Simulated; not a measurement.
# C₂H₄ClI: a spread of methods and bases

How do the results and run time of C₂H₄ClI respond when the settings are drawn wide?

The runs use an electronic-structure code, Gaussian basis; the settings change from run to run.

1 further run of the same task is left out (for a known fault of the program). Runs told in other sessions of the task aren't counted.

**1. The molecule**

An earlier PBE0-D4 in a triple-zeta def2 set relaxation fixed the geometry. I takes a core potential in def2 sets; no spin-orbit term is included.

8 atoms, charge 0, spin multiplicity 1.

Atoms are counted from 1 here; the program's logs count them from 0.

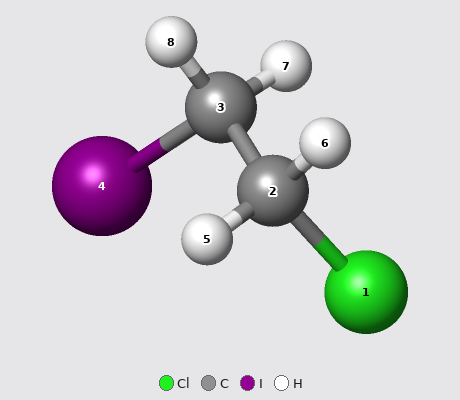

The geometry (chlorine green, carbon grey, iodine purple, hydrogen white); atoms are numbered from 1 in the order of the file.

Geometry (Å):

```mol
C2H4ClI
  3D, bonds by distance, orders not assigned

  8  7  0  0  0  0  0  0  0  0999 V2000
   -1.7416    1.0384    0.5217 Cl  0  0
   -0.0122    0.7409    0.2470 C   0  0
    0.2893   -0.6991   -0.0582 C   0  0
   -0.4864   -1.3474   -1.9425 I   0  0
    0.3070    1.4014   -0.5579 H   0  0
    0.5025    1.0276    1.1669 H   0  0
   -0.1331   -1.3687    0.6875 H   0  0
    1.3665   -0.8501   -0.1203 H   0  0
  1  2  8  0
  2  3  8  0
  3  4  8  0
  2  5  8  0
  2  6  8  0
  3  7  8  0
  3  8  8  0
M  END
```

**2. B2PLYP/def2-TZVPD**

Set apart from the defaults: charge +1, multiplicity 2, atoms shaken by 0.03 Å, finite nuclei, high accuracy.

in.yaml reads:

```yaml
crystal:
  periodic: [false, false, false]
  atoms:
    - {symbol: Cl, position_ang: [-1.757199, 1.082113, 0.590884]}
    - {symbol: C, position_ang: [-0.042501, 0.762120, 0.239301]}
    - {symbol: C, position_ang: [0.274426, -0.661570, -0.063462]}
    - {symbol: I, position_ang: [-0.465200, -1.339290, -1.953237]}
    - {symbol: H, position_ang: [0.273137, 1.350532, -0.636106]}
    - {symbol: H, position_ang: [0.521779, 1.045581, 1.169723]}
    - {symbol: H, position_ang: [-0.150897, -1.336206, 0.641884]}
    - {symbol: H, position_ang: [1.374783, -0.832946, -0.147741]}
basis:
  gaussian: {orbitals: def2-TZVPD, nuclear_model: gaussian}
total_charge: 1
magnetization: {spin_polarized: true, initial_magnetization: 1}
hamiltonian: {xc: {name: B2PLYP}}
accuracy: high
output: {forces: true}
```

The run is started by

```sh
> dft run in.yaml --threads 4 --pin off --events-out ev --progress --plain --max-ram 10444MiB
```

What it wrote:

```text
Functional definition: B2PLYP
  name "B2PLYP"
  cite "Grimme, J. Chem. Phys. 124, 034108 (2006) doi:10.1063/1.2148954"
  cite "Becke, Phys. Rev. A 38, 3098 (1988) doi:10.1103/PhysRevA.38.3098"
  cite "Lee, Yang & Parr, Phys. Rev. B 37, 785 (1988) doi:10.1103/PhysRevB.37.785"
  parameter a = 0.53
  parameter c = 0.27
  exchange = (1 - a)*b88_x + a*exact_x
  correlation = (1 - c)*lyp_c + c*(mp2_os + mp2_ss)
3614 factors; integrals over basis functions are off by at most 4.0e-9 eV
mean field evaluation 1: about -22726.6484 eV, gradient 4.3e1 eV
mean field evaluation 2: about -22726.7214 eV, gradient 4.3e1 eV
mean field evaluation 4: about -22735.1620 eV, gradient 9.6e0 eV
mean field evaluation 8: about -22735.6942 eV, gradient 5.0e-1 eV
mean field evaluation 16: about -22735.6986 eV, gradient 6.0e-2 eV
mean field evaluation 32: about -22735.5389 eV, gradient 4.3e0 eV
mean field evaluation 64: about -22734.3552 eV, gradient 4.2e0 eV
mean field -22735.70516422 eV, -835.5217539705 hartree, gradient 2.7e-8 eV, S^2 0.755713; 4 other end points of the search recorded, 0 dependent functions left out
11 core orbitals not correlated: weight in the atoms' cores, before any rotation towards them, 1.000 or more for the frozen orbitals, at most 0.000 for the correlated occupied ones
reference -22735.70519106 eV, -835.5217549571 hartree; 18, 17 occupied and 186, 187 virtual orbitals, 3614 factors
second order -32.10903446 eV of doubles, -0.00000000 eV of singles
the calculation of the forces begins
Total energy: -22744.37463037 eV, -835.8403509751 hartree
Atom 0 at    -1.757199     1.082113     0.590884 Å, force     0.104491    -0.319290    -0.313336 eV/Å
Atom 1 at    -0.042501     0.762120     0.239301 Å, force     0.643841     0.858482     0.072082 eV/Å
Atom 2 at     0.274426    -0.661570    -0.063462 Å, force     0.840283     0.036900     0.266823 eV/Å
Atom 3 at    -0.465200    -1.339290    -1.953237 Å, force    -0.218126     0.014126    -0.185312 eV/Å
Atom 4 at     0.273137     1.350532    -0.636106 Å, force    -0.145621     0.337528     0.696182 eV/Å
Atom 5 at     0.521779     1.045581     1.169723 Å, force    -0.325555    -0.170853    -0.986179 eV/Å
Atom 6 at    -0.150897    -1.336206     0.641884 Å, force    -0.235918    -0.773506     0.494142 eV/Å
Atom 7 at     1.374783    -0.832946    -0.147741 Å, force    -0.663393     0.016613    -0.044401 eV/Å
Dipole moment:     0.620222    -0.274565    -0.044695 e Å
```

It took 2.3 min on 4 threads of Arm Neoverse V2, shared host; peak memory 1.8 GiB.

Largest force 1.076 eV/Å, ⟨S²⟩ 0.756.

**3. PBEsol/def2-TZVPD**

This run has charge -1, multiplicity 2, atoms shaken by 0.08 Å, D3(BJ) dispersion.

in.yaml reads:

```yaml
crystal:
  periodic: [false, false, false]
  atoms:
    - {symbol: Cl, position_ang: [-1.721513, 0.991882, 0.481647]}
    - {symbol: C, position_ang: [-0.081610, 0.676792, 0.309485]}
    - {symbol: C, position_ang: [0.180944, -0.641235, -0.008520]}
    - {symbol: I, position_ang: [-0.390679, -1.382589, -1.942813]}
    - {symbol: H, position_ang: [0.348437, 1.491378, -0.651146]}
    - {symbol: H, position_ang: [0.366128, 0.974344, 1.065013]}
    - {symbol: H, position_ang: [-0.143964, -1.259439, 0.531167]}
    - {symbol: H, position_ang: [1.269938, -0.789217, -0.218789]}
basis:
  gaussian: {orbitals: def2-TZVPD}
total_charge: -1
magnetization: {spin_polarized: true, initial_magnetization: 1}
hamiltonian: {xc: {name: PBEsol}, dispersion: d3bj}
```

Launched as before.

What it wrote:

```text
Functional definition: PBEsol
  name "PBEsol"
  cite "Perdew et al., Phys. Rev. Lett. 100, 136406 (2008) doi:10.1103/PhysRevLett.100.136406"
  cite "Perdew, Burke & Ernzerhof, Phys. Rev. Lett. 77, 3865 (1996) doi:10.1103/PhysRevLett.77.3865"
  parent pbesol
  exchange = pbesol_x
  correlation = pbesol_c
1246 factors; their error is unknown
mean field evaluation 1: about -22708.1506 eV, gradient 4.5e1 eV
mean field evaluation 2: about -22673.7360 eV, gradient 8.7e1 eV
mean field evaluation 4: about -22716.9414 eV, gradient 9.2e0 eV
mean field evaluation 8: about -22717.2594 eV, gradient 1.9e-1 eV
mean field evaluation 16: about -22717.2244 eV, gradient 8.1e-4 eV
mean field evaluation 32: about -22716.5912 eV, gradient 5.3e0 eV
mean field -22717.22440522 eV, -834.8425986040 hartree, gradient 1.0e-5 eV, S^2 0.750875; 6 other end points of the search recorded, 0 dependent functions left out
reference -22717.22445576 eV, -834.8426004614 hartree; 30, 29 occupied and 185, 186 virtual orbitals, 1246 factors
Total energy: -22717.31254410 eV, -834.8458376482 hartree
```

Run time: 8.5 s. Hardware: 4 threads of Arm Neoverse V2, shared host.

⟨S²⟩ 0.751.

**4. r2SCAN50/ANO-RCC-VTZP**

This run has atoms shaken by 0.03 Å, D3(BJ) with three-body dispersion.

in.yaml reads:

```yaml
crystal:
  periodic: [false, false, false]
  atoms:
    - {symbol: Cl, position_ang: [-1.757401, 1.059445, 0.521491]}
    - {symbol: C, position_ang: [0.004768, 0.706081, 0.254365]}
    - {symbol: C, position_ang: [0.301272, -0.677077, -0.011806]}
    - {symbol: I, position_ang: [-0.511979, -1.327485, -1.924596]}
    - {symbol: H, position_ang: [0.320240, 1.403103, -0.596724]}
    - {symbol: H, position_ang: [0.498265, 1.068225, 1.182234]}
    - {symbol: H, position_ang: [-0.130200, -1.345011, 0.628778]}
    - {symbol: H, position_ang: [1.349971, -0.823207, -0.174227]}
basis:
  gaussian: {orbitals: ANO-RCC-VTZP}
hamiltonian: {xc: {name: r2SCAN50}, dispersion: d3bjatm}
output: {forces: true}
```

The command is unchanged.

What it wrote:

```text
Functional definition: r2SCAN50
  name "r2SCAN50"
  cite "Bursch, Neugebauer, Ehlert & Grimme, J. Chem. Phys. 156, 134105 (2022) doi:10.1063/5.0086040"
  cite "Furness, Kaplan, Ning, Perdew & Sun, J. Phys. Chem. Lett. 11, 8208 (2020) doi:10.1021/acs.jpclett.0c02405"
  cite "Furness, Kaplan, Ning, Perdew & Sun, J. Phys. Chem. Lett. 11, 9248 (2020) doi:10.1021/acs.jpclett.0c03077"
  parent r2scan
  parameter a = 0.5
  parameter k0 = 0.174
  parameter k1 = 0.065
  parameter a1 = 4.9479
  exchange = (1 - a)*r2scan_x(k0 = k0, k1 = k1, a1 = a1) + a*exact_x
  correlation = r2scan_c
1447 factors; integrals over basis functions are off by at most 1.2e-3 eV
mean field evaluation 1: about -208322.0754 eV, gradient 3.4e1 eV
mean field evaluation 2: about -208321.6344 eV, gradient 3.6e1 eV
mean field evaluation 4: about -208324.7074 eV, gradient 1.4e0 eV
mean field evaluation 8: about -208324.8028 eV, gradient 1.1e-1 eV
mean field evaluation 16: about -208324.8028 eV, gradient 5.0e-5 eV
mean field -208324.80278805 eV, -7655.7952948377 hartree, gradient 5.0e-5 eV, S^2 0.000000; 0 other end points of the search recorded, 0 dependent functions left out
the calculation of the forces begins
reference -208324.80279992 eV, -7655.7952952742 hartree; 43, 43 occupied and 175, 175 virtual orbitals, 1447 factors
Total energy: -208324.87978474 eV, -7655.7981244141 hartree
Relativity: scalar
Atom 0 at    -1.757401     1.059445     0.521491 Å, force     0.894145    -0.346959    -0.128983 eV/Å
Atom 1 at     0.004768     0.706081     0.254365 Å, force    -0.220845     3.568123    -0.190050 eV/Å
Atom 2 at     0.301272    -0.677077    -0.011806 Å, force     0.444103    -0.077612    -2.719602 eV/Å
Atom 3 at    -0.511979    -1.327485    -1.924596 Å, force     0.136894     0.143858     0.316271 eV/Å
Atom 4 at     0.320240     1.403103    -0.596724 Å, force    -0.483780    -1.252316     1.442148 eV/Å
Atom 5 at     0.498265     1.068225     1.182234 Å, force    -0.358868    -0.451730    -0.770731 eV/Å
Atom 6 at    -0.130200    -1.345011     0.628778 Å, force    -0.677122    -1.468001     1.727652 eV/Å
Atom 7 at     1.349971    -0.823207    -0.174227 Å, force     0.265473    -0.115363     0.323295 eV/Å
Dipole moment:     0.518635     0.044269     0.270611 e Å
```

Wall time 22 s (4 threads of Arm Neoverse V2, shared host); peak memory 0.84 GiB.

Largest force 3.580 eV/Å, dipole 2.82 D.

**5. B3LYP5/def2-mTZVPP**

Options: charge -1, multiplicity 2, restricted open-shell orbitals.

in.yaml reads:

```yaml
crystal:
  periodic: [false, false, false]
  atoms:
    - {symbol: Cl, position_ang: [-1.741618, 1.038420, 0.521662]}
    - {symbol: C, position_ang: [-0.012172, 0.740933, 0.247038]}
    - {symbol: C, position_ang: [0.289345, -0.699098, -0.058190]}
    - {symbol: I, position_ang: [-0.486392, -1.347397, -1.942535]}
    - {symbol: H, position_ang: [0.307013, 1.401398, -0.557943]}
    - {symbol: H, position_ang: [0.502515, 1.027561, 1.166918]}
    - {symbol: H, position_ang: [-0.133094, -1.368722, 0.687474]}
    - {symbol: H, position_ang: [1.366502, -0.850095, -0.120323]}
basis:
  gaussian: {orbitals: def2-mTZVPP}
total_charge: -1
magnetization: {spin_polarized: false, initial_magnetization: 1}
hamiltonian: {xc: {name: B3LYP5}}
```

The command is unchanged.

What it wrote:

```text
Functional definition: B3LYP5
  name "B3LYP5"
  cite "Stephens, Devlin, Chabalowski & Frisch, J. Phys. Chem. 98, 11623 (1994) doi:10.1021/j100096a001"
  cite "Becke, Phys. Rev. A 38, 3098 (1988) doi:10.1103/PhysRevA.38.3098"
  cite "Lee, Yang & Parr, Phys. Rev. B 37, 785 (1988) doi:10.1103/PhysRevB.37.785"
  cite "Vosko, Wilk & Nusair, Can. J. Phys. 58, 1200 (1980) doi:10.1139/p80-159"
  parameter a0 = 0.2
  parameter ax = 0.72
  parameter ac = 0.81
  exchange = (1 - a0 - ax)*slater_x + ax*b88_x + a0*exact_x
  correlation = (1 - ac)*vwn5_c + ac*lyp_c
1121 factors; integrals over basis functions are off by at most 9.1e-4 eV
mean field evaluation 1: about -22754.8523 eV, gradient 3.3e1 eV
mean field evaluation 2: about -22754.9969 eV, gradient 3.3e1 eV
mean field evaluation 4: about -22757.0352 eV, gradient 1.5e1 eV
mean field evaluation 8: about -22757.6550 eV, gradient 3.7e-1 eV
mean field evaluation 16: about -22757.6575 eV, gradient 5.6e-4 eV
mean field evaluation 32: about -22757.4224 eV, gradient 8.2e0 eV
mean field -22757.65753172 eV, -836.3284885964 hartree, gradient 3.0e-5 eV, S^2 0.750000; 3 other end points of the search recorded, 0 dependent functions left out
reference -22757.65776565 eV, -836.3284971932 hartree; 30, 29 occupied and 91, 92 virtual orbitals, 1121 factors
Total energy: -22757.65776565 eV, -836.3284971932 hartree
```

It took 3.8 s on 4 threads of Arm Neoverse V2, shared host.

**6. RPBE/STO-3G**

Set apart from the defaults: unrestricted orbitals, D3(BJ) dispersion.

in.yaml, as its differences from that of step 5:

```diff
@@ -12,5 +12,4 @@
 basis:
-  gaussian: {orbitals: def2-mTZVPP}
-total_charge: -1
-magnetization: {spin_polarized: false, initial_magnetization: 1}
-hamiltonian: {xc: {name: B3LYP5}}
+  gaussian: {orbitals: STO-3G}
+magnetization: {spin_polarized: true, initial_magnetization: 0}
+hamiltonian: {xc: {name: RPBE}, dispersion: d3bj}
```

Same command.

What it wrote:

```text
Functional definition: RPBE
  name "RPBE"
  cite "Hammer, Hansen & Nørskov, Phys. Rev. B 59, 7413 (1999) doi:10.1103/PhysRevB.59.7413"
  cite "Perdew, Burke & Ernzerhof, Phys. Rev. Lett. 77, 3865 (1996) doi:10.1103/PhysRevLett.77.3865"
  parameter kappa = 0.804
  parameter beta = 0.06672455060314922
  exchange = rpbe_x(kappa = kappa, mu = beta*pi^2/3)
  correlation = pbe_c(beta = beta)
586 factors; integrals over basis functions are off by at most 2.6e-5 eV
mean field evaluation 1: about -200966.4352 eV, gradient 1.2e1 eV
mean field evaluation 2: about -200964.8008 eV, gradient 2.0e1 eV
mean field evaluation 4: about -200967.4394 eV, gradient 5.0e-1 eV
mean field evaluation 8: about -200967.3872 eV, gradient 2.8e-3 eV
mean field -200967.38715541 eV, -7385.4152573738 hartree, gradient 2.3e-5 eV, S^2 0.000000; 0 other end points of the search recorded, 0 dependent functions left out
reference -200967.38717662 eV, -7385.4152581531 hartree; 43, 43 occupied and 7, 7 virtual orbitals, 586 factors
Total energy: -200968.50439203 eV, -7385.4563150621 hartree
```

Wall time 0.75 s (4 threads of Arm Neoverse V2, shared host).

⟨S²⟩ 0.000.

**7. PBEsol/def2-TZVPD**

Set apart from the defaults: D3(BJ) dispersion.

in.yaml, as its differences from that of step 6:

```diff
@@ -12,4 +12,3 @@
 basis:
-  gaussian: {orbitals: STO-3G}
-magnetization: {spin_polarized: true, initial_magnetization: 0}
-hamiltonian: {xc: {name: RPBE}, dispersion: d3bj}
+  gaussian: {orbitals: def2-TZVPD}
+hamiltonian: {xc: {name: PBEsol}, dispersion: d3bj}
```

Launched as before.

What it wrote:

```text
Functional definition: PBEsol
  name "PBEsol"
  cite "Perdew et al., Phys. Rev. Lett. 100, 136406 (2008) doi:10.1103/PhysRevLett.100.136406"
  cite "Perdew, Burke & Ernzerhof, Phys. Rev. Lett. 77, 3865 (1996) doi:10.1103/PhysRevLett.77.3865"
  parent pbesol
  exchange = pbesol_x
  correlation = pbesol_c
1246 factors; their error is unknown
mean field evaluation 1: about -22708.5278 eV, gradient 7.0e1 eV
mean field evaluation 2: about -22669.0194 eV, gradient 1.3e2 eV
mean field evaluation 4: about -22720.1337 eV, gradient 9.3e0 eV
mean field evaluation 8: about -22720.2579 eV, gradient 1.7e-1 eV
mean field evaluation 16: about -22720.2164 eV, gradient 1.9e-4 eV
mean field -22720.21641346 eV, -834.9525528789 hartree, gradient 5.3e-5 eV, S^2 0.000000; 0 other end points of the search recorded, 0 dependent functions left out
reference -22720.21647620 eV, -834.9525551843 hartree; 29, 29 occupied and 186, 186 virtual orbitals, 1246 factors
Total energy: -22720.30364305 eV, -834.9557585073 hartree
```

Wall time 2.2 s (4 threads of Arm Neoverse V2, shared host).

**8. B2PLYP/STO-3G**

This run has atoms shaken by 0.15 Å, finite nuclei.

in.yaml reads:

```yaml
crystal:
  periodic: [false, false, false]
  atoms:
    - {symbol: Cl, position_ang: [-1.741977, 0.867794, 0.416627]}
    - {symbol: C, position_ang: [0.121505, 0.613125, 0.220095]}
    - {symbol: C, position_ang: [0.635200, -0.971900, 0.132838]}
    - {symbol: I, position_ang: [-0.320687, -1.374646, -1.981023]}
    - {symbol: H, position_ang: [0.435966, 1.504780, -0.568380]}
    - {symbol: H, position_ang: [0.416234, 1.018904, 1.310015]}
    - {symbol: H, position_ang: [-0.135780, -1.327316, 0.666878]}
    - {symbol: H, position_ang: [1.304407, -0.866582, -0.297502]}
basis:
  gaussian: {orbitals: STO-3G, nuclear_model: gaussian}
hamiltonian: {xc: {name: B2PLYP}}
```

The command is unchanged.

What it wrote:

```text
Functional definition: B2PLYP
  name "B2PLYP"
  cite "Grimme, J. Chem. Phys. 124, 034108 (2006) doi:10.1063/1.2148954"
  cite "Becke, Phys. Rev. A 38, 3098 (1988) doi:10.1103/PhysRevA.38.3098"
  cite "Lee, Yang & Parr, Phys. Rev. B 37, 785 (1988) doi:10.1103/PhysRevB.37.785"
  parameter a = 0.53
  parameter c = 0.27
  exchange = (1 - a)*b88_x + a*exact_x
  correlation = (1 - c)*lyp_c + c*(mp2_os + mp2_ss)
582 factors; integrals over basis functions are off by at most 3.5e-5 eV
mean field evaluation 1: about -200940.4221 eV, gradient 2.5e1 eV
mean field evaluation 2: about -200940.4487 eV, gradient 2.5e1 eV
mean field evaluation 4: about -200943.5258 eV, gradient 1.6e0 eV
mean field evaluation 8: about -200943.5361 eV, gradient 5.2e-3 eV
mean field -200943.53608490 eV, -7384.5387466993 hartree, gradient 2.5e-6 eV, S^2 0.000000; 0 other end points of the search recorded, 0 dependent functions left out
25 core orbitals not correlated: weight in the atoms' cores, before any rotation towards them, 1.000 or more for the frozen orbitals, at most 0.000 for the correlated occupied ones
reference -200943.53620251 eV, -7384.5387510215 hartree; 18, 18 occupied and 7, 7 virtual orbitals, 582 factors
second order -5.15048718 eV of doubles, -0.00000000 eV of singles
Total energy: -200944.92683405 eV, -7384.5898557879 hartree
```

Wall time 0.76 s (4 threads of Arm Neoverse V2, shared host).

**9. B2PLYP/def2-SVPD**

in.yaml reads:

```yaml
crystal:
  periodic: [false, false, false]
  atoms:
    - {symbol: Cl, position_ang: [-1.741618, 1.038420, 0.521662]}
    - {symbol: C, position_ang: [-0.012172, 0.740933, 0.247038]}
    - {symbol: C, position_ang: [0.289345, -0.699098, -0.058190]}
    - {symbol: I, position_ang: [-0.486392, -1.347397, -1.942535]}
    - {symbol: H, position_ang: [0.307013, 1.401398, -0.557943]}
    - {symbol: H, position_ang: [0.502515, 1.027561, 1.166918]}
    - {symbol: H, position_ang: [-0.133094, -1.368722, 0.687474]}
    - {symbol: H, position_ang: [1.366502, -0.850095, -0.120323]}
basis:
  gaussian: {orbitals: def2-SVPD}
hamiltonian: {xc: {name: B2PLYP}}
output: {forces: true}
```

The command is unchanged.

What it wrote:

```text
Functional definition: B2PLYP
  name "B2PLYP"
  cite "Grimme, J. Chem. Phys. 124, 034108 (2006) doi:10.1063/1.2148954"
  cite "Becke, Phys. Rev. A 38, 3098 (1988) doi:10.1103/PhysRevA.38.3098"
  cite "Lee, Yang & Parr, Phys. Rev. B 37, 785 (1988) doi:10.1103/PhysRevB.37.785"
  parameter a = 0.53
  parameter c = 0.27
  exchange = (1 - a)*b88_x + a*exact_x
  correlation = (1 - c)*lyp_c + c*(mp2_os + mp2_ss)
1407 factors; integrals over basis functions are off by at most 1.1e-3 eV
mean field evaluation 1: about -22737.0299 eV, gradient 2.3e1 eV
mean field evaluation 2: about -22737.1420 eV, gradient 2.3e1 eV
mean field evaluation 4: about -22738.4327 eV, gradient 3.7e0 eV
mean field evaluation 8: about -22738.4719 eV, gradient 3.1e-2 eV
mean field evaluation 16: about -22738.4719 eV, gradient 1.2e-5 eV
mean field -22738.47191181 eV, -835.6234300693 hartree, gradient 3.2e-6 eV, S^2 0.000000; 0 other end points of the search recorded, 0 dependent functions left out
11 core orbitals not correlated: weight in the atoms' cores, before any rotation towards them, 1.000 or more for the frozen orbitals, at most 0.000 for the correlated occupied ones
reference -22738.47208636 eV, -835.6234364837 hartree; 18, 18 occupied and 105, 105 virtual orbitals, 1407 factors
second order -19.22604305 eV of doubles, -0.00000000 eV of singles
the calculation of the forces begins
Total energy: -22743.66311798 eV, -835.8142033773 hartree
Atom 0 at    -1.741618     1.038420     0.521662 Å, force    -0.528345     0.132560     0.108604 eV/Å
Atom 1 at    -0.012172     0.740933     0.247038 Å, force     0.265594     0.010229     0.031495 eV/Å
Atom 2 at     0.289345    -0.699098    -0.058190 Å, force     0.102179     0.015930     0.156607 eV/Å
Atom 3 at    -0.486392    -1.347397    -1.942535 Å, force    -0.185048    -0.213084    -0.518770 eV/Å
Atom 4 at     0.307013     1.401398    -0.557943 Å, force     0.079691     0.134171    -0.151319 eV/Å
Atom 5 at     0.502515     1.027561     1.166918 Å, force     0.106037     0.061234     0.159149 eV/Å
Atom 6 at    -0.133094    -1.368722     0.687474 Å, force    -0.068994    -0.126730     0.191097 eV/Å
Atom 7 at     1.366502    -0.850095    -0.120323 Å, force     0.228886    -0.014310     0.023136 eV/Å
Dipole moment:     0.455530     0.034921     0.224888 e Å
```

It took 7 s on 4 threads of Arm Neoverse V2, shared host; peak memory 0.51 GiB.

Largest force 0.591 eV/Å, dipole 2.45 D.

**10. The runs in one table**

```csv
level,charge,multiplicity,geometry,functions,energy (eV),time
B2PLYP/def2-TZVPD,1,2,shaken,215,-22744.375,2.3 min
PBEsol/def2-TZVPD,-1,2,shaken,215,-22717.313,8.5 s
r2SCAN50/ANO-RCC-VTZP,0,1,shaken,218,-208324.880,22 s
B3LYP5/def2-mTZVPP,-1,2,relaxed,121,-22757.658,3.8 s
RPBE/STO-3G,0,1,relaxed,50,-200968.504,0.75 s
PBEsol/def2-TZVPD,0,1,relaxed,215,-22720.304,2.2 s
B2PLYP/STO-3G,0,1,shaken,50,-200944.927,0.76 s
B2PLYP/def2-SVPD,0,1,relaxed,134,-22743.663,7 s
```

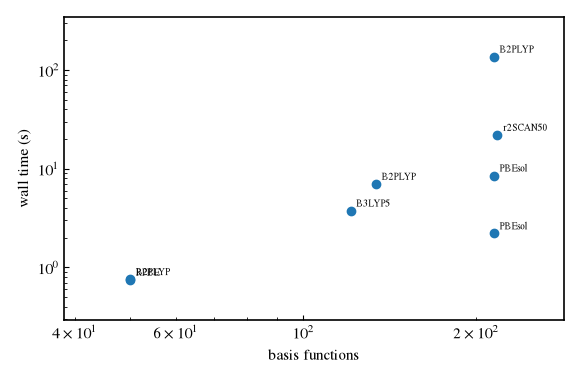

Wall time against the number of basis functions (shared host).

**11. Outcome**

| quantity | value |
| --- | --- |
| runs | 8 |
| quickest | RPBE/STO-3G, 0.75 s |
| slowest | B2PLYP/def2-TZVPD, 2.3 min |
| spread of total energies, same state and geometry | 178248.2 eV |

B2PLYP/def2-TZVPD took 182 times as long as RPBE/STO-3G. The jobs differ in tasks and options as well as level. The totals spread over 178248 eV; they can't be compared across methods or bases. At the PBE0-D4/def2-TZVP geometry and in the same state, the sound runs without point charges leave forces up to 0.59 eV/Å (B2PLYP/def2-SVPD), against 3.6 eV/Å where the atoms were moved.
